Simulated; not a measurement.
Single-point calculation, with input and output: Ti3H

- system: Ti3H (slab, 4 atoms in the cell)
- method: DFT, PBE, plane waves, norm-conserving potentials, no spin polarisation

The structure derives from an entry of the Crystallography Open Database.

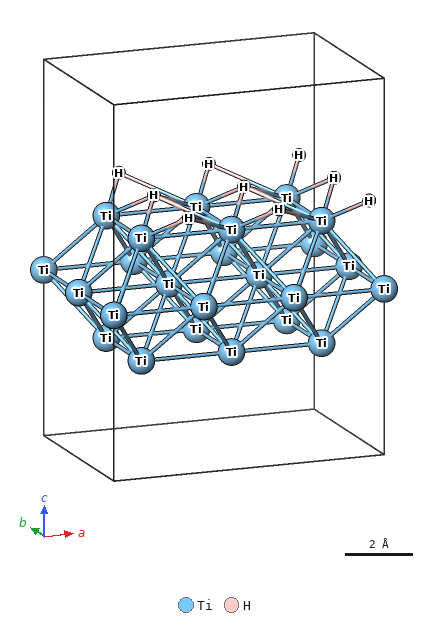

**Figure 1.** The structure as given in the input (ball-and-stick view of the 3 × 2 repeat of the cell, with the vacuum cut short, seen slightly off an axis). An atom can appear more than once, as a periodic image.

The input:
```yaml
crystal:
  lattice:
    - [2.9075446922, 0.0, 0.0]
    - [0.0, 2.9075446922, 0.0]
    - [0.0, 0.0, 19.3059825228]
  atoms:
    - { symbol: Ti, position: [0.5, 0.5, 0.2071896623] }
    - { symbol: Ti, position: [0.0, 0.0, 0.3057583538] }
    - { symbol: Ti, position: [0.5, 0.5, 0.4043297208] }
    - { symbol: H, position: [0.8333333333, 1.0, 0.4504075764] }
kpoints:
  mp_grid: { grid: [9, 9, 1] }
hamiltonian:
  xc: pbe
  pseudopotentials: { kind: nc, accuracy: standard }
scf:
  occupations: { method: gaussian, width: 0.1 }
output:
  forces: true
  eigenvalues: true
efield:
  axis: 3
  dipole_correction: true
  ramp_width: 0.04
```

Machine: 1 thread of Intel Xeon (Sapphire Rapids), 16 GiB of memory available, shared host.

Command:
```bash
dft run input.yaml --threads 1 --pin off --max-ram 3072MiB --backend cpu --events-out ev --progress --plain --runs-dir out
```

Output:
```
Engine: dft, x86_64-unknown-linux-gnu
Pseudopotentials: kind: nc
Pseudopotential: Ti, nc, valence charge 12, recommended cutoff 1142.878222 eV (normal), Ti.nc.paw (PseudoDojo's, or run here from an input of PseudoDojo's; its table is named by hamiltonian.pseudopotentials.accuracy)
Pseudopotential: H, nc, valence charge 1, recommended cutoff 979.609905 eV (normal), H.nc.paw (PseudoDojo's, or run here from an input of PseudoDojo's; its table is named by hamiltonian.pseudopotentials.accuracy)
Functional definition: PBE
  parameter kappa = 0.804
  parameter beta = 0.06672455060314922
  exchange = pbe_x(kappa = kappa, mu = beta*pi^2/3)
  correlation = pbe_c(beta = beta)
Crystal: 4 atoms, lattice volume = 163.209 Å³
Basis set: ecut = 1142.878222 eV, 14239 PW (Γ), exchange–correlation on 72×72×432 points (8 copies of the dense FFT grid, shifted against one another)
Bands: 23, of which v1, the nominal top of the filled ones, is band 19 counted from 1 (18 counted from 0)
Symmetry: 2 space group operations
Space group: Pm (ITA 6), of the structure as read, at distance tolerance 5.5e-5 Å
k-points: 25 of 81 (time reversal used)
Non-local potential: Ti, projectors of the file, l = 0: 2, l = 1: 2, l = 2: 2
Non-local potential: H, projectors of the file, l = 0: 2, l = 1: 1
Initial density: superposition of atomic densities (neutral atoms: chi_scale 0, normalization atom)
Initial wavefunctions: pseudopotential atomic-orbital guess
Functional: x = pbe(κ = 0.804, μ = 0.2195149727645171), c = pbe(β = 0.06672455060314922)
SCF iter   1: F=—  HF=-4863.724781 eV  |F-HF|=—  |Δ(HF+E_count)|=         —  Δρ=6.17e-2  dr2=3.35e1  ethr=3.10e-3  p=-0.000 e·Å  D=-1.65e-9 V/Å  ΔV_dip=0.00 eV  dr2_dipole=9.76e-1  V_vac-E_F(+/−)=8.23/8.23 eV  ⟨swp⟩=8.8  Hψ=3396  notcnv=0
efield: sawtooth ramp at fractional position 0.8088 (placed from the atoms, in the widest stretch of the axis that holds none; the zero of the levels goes with the place), width 0.0400; the density the first Hamiltonian is built on has a dipole p = -0.000 e·Å; the dipole correction subtracts the counter field D = -1.65e-9 V/Å, which shifts the + side's vacuum level by +0.00 eV against the − side's; the planar-averaged density in the ramp window peaks in size at 4.9e-8 e/Å³
preconditioner: auto → LDOS  [insulator: Δε(μ)=0.118 eV  Ē_g=3.434 eV  σ=0.100 eV  W_gap=0.56  n_scr=12 (ndim 8)  ℏωp=10.5 eV  f_vac=0.559  D(μ)=1.04/eV (n_scr^D=6)  ε∞_Penn≈10.3  β→1.0]
SCF iter   2: F=—  HF=-4871.614840 eV  |F-HF|=—  |Δ(HF+E_count)|=    7.89e0  Δρ=1.03e-1  dr2=1.85e2  ethr=3.10e-3  p=-0.054 e·Å  D=-5.95e-2 V/Å  ΔV_dip=1.15 eV  dr2_dipole=8.44e0  V_vac-E_F(+/−)=-0.13/-1.28 eV  ⟨swp⟩=11.2  Hψ=3221  notcnv=0  defer=20  recentre
SCF iter   3: F=—  HF=-4860.705381 eV  |F-HF|=—  |Δ(HF+E_count)|=    1.09e1  Δρ=2.32e-2  dr2=4.39e0  ethr=3.10e-3  p=0.001 e·Å  D=1.39e-3 V/Å  ΔV_dip=-0.03 eV  dr2_dipole=5.59e-1  V_vac-E_F(+/−)=6.11/6.14 eV  ⟨swp⟩=9.6  Hψ=2906  notcnv=0  defer=17
SCF iter   4: F=—  HF=-4860.254044 eV  |F-HF|=—  |Δ(HF+E_count)|=   4.51e-1  Δρ=1.41e-2  dr2=2.77e0  ethr=3.10e-3  p=0.021 e·Å  D=2.32e-2 V/Å  ΔV_dip=-0.45 eV  dr2_dipole=4.18e-1  V_vac-E_F(+/−)=6.76/7.19 eV  ⟨swp⟩=4.9  Hψ=1239  notcnv=0  defer=13
SCF iter   5: F=—  HF=-4860.085293 eV  |F-HF|=—  |Δ(HF+E_count)|=   1.69e-1  Δρ=7.24e-3  dr2=3.30e-1  ethr=3.10e-3  p=0.025 e·Å  D=2.74e-2 V/Å  ΔV_dip=-0.53 eV  dr2_dipole=2.00e-2  V_vac-E_F(+/−)=5.32/5.84 eV  ⟨swp⟩=3.4  Hψ=824  notcnv=0  defer=12
SCF iter   6: F=—  HF=-4860.053861 eV  |F-HF|=—  |Δ(HF+E_count)|=   3.14e-2  Δρ=3.21e-3  dr2=1.49e-1  ethr=8.92e-4  p=0.005 e·Å  D=5.65e-3 V/Å  ΔV_dip=-0.11 eV  dr2_dipole=6.53e-2  V_vac-E_F(+/−)=4.16/4.26 eV  ⟨swp⟩=4.0  Hψ=1025  notcnv=0  defer=14
SCF iter   7: F=—  HF=-4860.054534 eV  |F-HF|=—  |Δ(HF+E_count)|=   6.74e-4  Δρ=1.96e-3  dr2=2.82e-2  ethr=4.04e-4  p=-0.003 e·Å  D=-3.36e-3 V/Å  ΔV_dip=0.06 eV  dr2_dipole=3.23e-4  V_vac-E_F(+/−)=4.67/4.60 eV  ⟨swp⟩=2.3  Hψ=707  notcnv=0  defer=5
SCF iter   8: F=—  HF=-4860.051793 eV  |F-HF|=—  |Δ(HF+E_count)|=   2.74e-3  Δρ=1.40e-3  dr2=1.34e-2  ethr=7.61e-5  p=-0.008 e·Å  D=-8.40e-3 V/Å  ΔV_dip=0.16 eV  dr2_dipole=1.35e-6  V_vac-E_F(+/−)=4.49/4.32 eV  ⟨swp⟩=2.2  Hψ=752  notcnv=0  defer=4
SCF iter   9: F=—  HF=-4860.050243 eV  |F-HF|=—  |Δ(HF+E_count)|=   1.55e-3  Δρ=3.65e-4  dr2=1.40e-3  ethr=3.61e-5  p=-0.015 e·Å  D=-1.68e-2 V/Å  ΔV_dip=0.32 eV  dr2_dipole=5.46e-6  V_vac-E_F(+/−)=4.21/3.88 eV  ⟨swp⟩=2.5  Hψ=724  notcnv=0  defer=2
SCF iter  10: F=—  HF=-4860.050396 eV  |F-HF|=—  |Δ(HF+E_count)|=   1.53e-4  Δρ=2.32e-4  dr2=9.67e-4  ethr=3.77e-6  p=-0.018 e·Å  D=-2.03e-2 V/Å  ΔV_dip=0.39 eV  dr2_dipole=3.26e-4  V_vac-E_F(+/−)=4.07/3.68 eV  ⟨swp⟩=3.3  Hψ=925  notcnv=0  defer=1
SCF iter  11: F=—  HF=-4860.050384 eV  |F-HF|=—  |Δ(HF+E_count)|=   1.21e-5  Δρ=8.15e-5  dr2=6.72e-5  ethr=2.61e-6  p=-0.017 e·Å  D=-1.93e-2 V/Å  ΔV_dip=0.37 eV  dr2_dipole=3.04e-5  V_vac-E_F(+/−)=4.07/3.69 eV  ⟨swp⟩=1.7  Hψ=612  notcnv=0  defer=1
SCF iter  12: F=—  HF=-4860.050622 eV  |F-HF|=—  |Δ(HF+E_count)|=   2.38e-4  Δρ=1.17e-5  dr2=6.49e-7  ethr=1.82e-7  p=-0.018 e·Å  D=-1.98e-2 V/Å  ΔV_dip=0.38 eV  dr2_dipole=1.92e-7  V_vac-E_F(+/−)=4.06/3.68 eV  ⟨swp⟩=2.8  Hψ=873  notcnv=0
SCF iter  13: F=-4860.050623 eV  HF=-4860.050623 eV  |F-HF|=3.07e-8  |Δ(HF+E_count)|=   7.03e-7  Δρ=4.19e-6  dr2=6.79e-8  ethr=2.70e-10  p=-0.018 e·Å  D=-1.99e-2 V/Å  ΔV_dip=0.38 eV  dr2_dipole=1.89e-8  V_vac-E_F(+/−)=4.06/3.68 eV  ⟨swp⟩=18.9  Hψ=5798  notcnv=0
SCF 1 converged in 13 iterations: F = -4860.050623 eV  dr2 = 6.79e-8
```

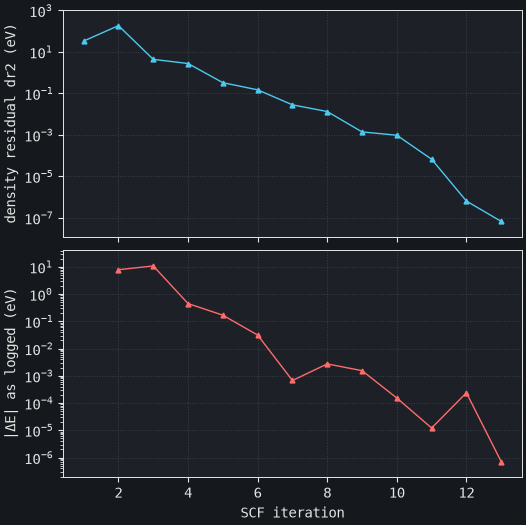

**Figure 2.** Convergence of the self-consistent field: density residual dr2 and size of the energy change against the SCF iteration. The residual comes down, with one marked jump up, by a factor of about 6, at step 2.

```
SCF converged after 13 iterations
Free energy (F): -4860.050623 eV
Harris-Foulkes:  -4860.050623 eV  (|F-HF|=3.07e-8)
Internal energy: -4860.018309 eV  (E = F + TS)
E sigma→0 (E₀):  -4860.034466 eV
Entropy (-TS):   -0.032314 eV (-8.078 meV/atom)
Fermi energy:    1.861457 eV
Dipole field:    D = -0.020070 V/Å  (p = -0.018102 e·Å, saw-weighted, corrected)
Work function:   Φ+ = 4.0655 eV   Φ− = 3.6780 eV
Levels:          The Fermi level and band energies are counted from a zero that moves with the ramp; work functions are not
--- Per-component energies (eV) ---
  E_band       = -888.794829
  E_kinetic    = 1938.012303
  E_local      = -27018.281748  (includes V_loc(G=0)·N_el)
  E_nonlocal   = 42.144017
  E_hartree    = 12478.242768
  E_xc         = -721.334309
  E_vxc        = -806.860658  (∫ρ·V_xc dr)
  E_efield     = 0.000182  (sawtooth field / dipole correction)
  E_vefield    = -0.273894  (∫n·V_field dr)
  E_ewald      = 8421.198477
  E_smearing   = -0.032314  (= −TS)
  E_closure    = 0.000000  (closes the sum)
  Σ components = -4860.050623   (vs F -4860.050623, Δ=0.00e0)
--- Forces (eV/Å), atoms counted from 1 ---
  atom   1  Ti     0.00726936     0.00000000     0.11283045
  atom   2  Ti    -0.00670222     0.00000000    -0.78869806
  atom   3  Ti    -0.51260033     0.00000000     0.65783962
  atom   4  H      0.51202782     0.00000000     0.01819615
  max |Σ_I F_I| component: 1.68e-4 eV/Å
--- Band table (eV; the first three rows and the last of 25) ---
  k-point 0: bands = ["-55.0001", "-54.9036", "-54.5729", "-31.3956", "-31.2662", "-31.1330", "-31.0907", "-30.9557", "-30.9530", "-30.7303", "-30.6416", "-30.6338", "-4.9647", "-2.8819", "-1.0432", "0.1264", "0.8912", "1.1556", "1.8455", "2.5282", "2.8776", "2.8818", "3.7195"]
  k-point 1: bands = ["-54.9939", "-54.8978", "-54.5704", "-31.3833", "-31.2785", "-31.1350", "-31.1265", "-31.0067", "-30.9470", "-30.7169", "-30.6685", "-30.6426", "-4.7433", "-2.6629", "-0.8531", "0.2386", "0.8630", "1.2592", "1.8997", "2.5860", "2.8710", "2.9125", "3.4861"]
  k-point 2: bands = ["-54.9782", "-54.8828", "-54.5641", "-31.3654", "-31.3171", "-31.2333", "-31.1195", "-31.1045", "-30.9312", "-30.7482", "-30.7027", "-30.6458", "-4.1388", "-2.0804", "-0.4258", "0.4685", "0.8069", "1.4992", "1.9348", "2.8170", "2.9038", "2.9710", "3.0601"]
  k-point 24: bands = ["-54.9088", "-54.8144", "-54.5139", "-31.4726", "-31.4435", "-31.2871", "-31.2774", "-31.1957", "-31.1714", "-30.8907", "-30.8842", "-30.7906", "-2.6397", "-0.3006", "0.1215", "0.4802", "0.4922", "1.4077", "1.6237", "2.6946", "3.6485", "3.8815", "4.4501"]
```

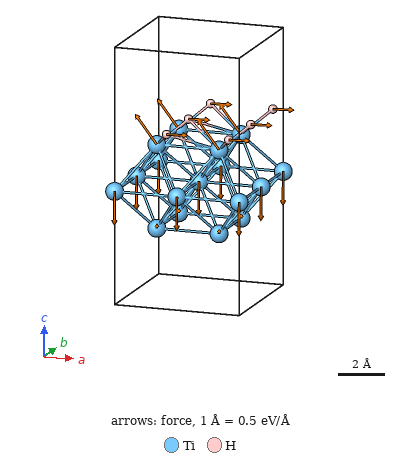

**Figure 3.** Forces on the atoms as orange arrows (ball-and-stick view of the 2 × 2 repeat of the cell, with the vacuum cut short, seen slightly off an axis). The largest act on Ti3 (0.83 eV/Å); Ti2 (0.79 eV/Å); H4 (0.51 eV/Å). Atoms are counted from 1 in the order of the input and aren't labelled in the picture. The geometry is not a stationary point of this energy.

Summary:

```csv
quantity,value
outcome,converged
electrons treated,37
free energy,−4860.0506 eV
Fermi energy,1.861 eV
gap on the k-point mesh,none (metallic)
largest force (length of the vector),0.834 eV/Å
wall time,34 s
peak memory,0.73 GiB
```

Notes:

Settings chosen away from the usual ones: hamiltonian.pseudopotentials set to {"kind": "nc", "accuracy": "standard"}; basis.ecutwfc removed.
